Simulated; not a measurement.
# Structure of Cd

Cadmium (Cd) in the hexagonal space group P6₃/mmc, a = 2.949 Å and c = 5.612 Å. This is the relaxed structure, by PBEsol.

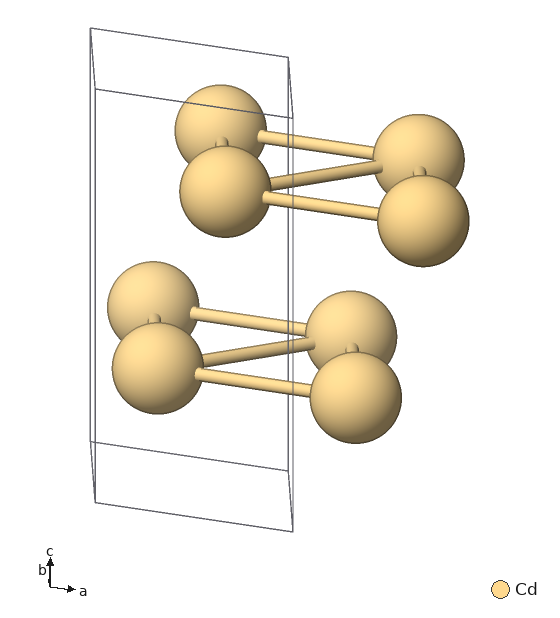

Thin lines mark the conventional cell.

Each Cd has six Cd neighbours, 2.95 Å away. Six more follow at 3.28 Å.

With 2 formula units in a cell of 42.3 Å³ the density is 8.84 g/cm³.

Run time: 55 s on 4 threads of Intel Xeon 6975P-C (Granite Rapids), shared host (cell relaxation, PBEsol, Cd, 2 atoms, k-mesh 21×21×10, cutoff 1387.8 eV).
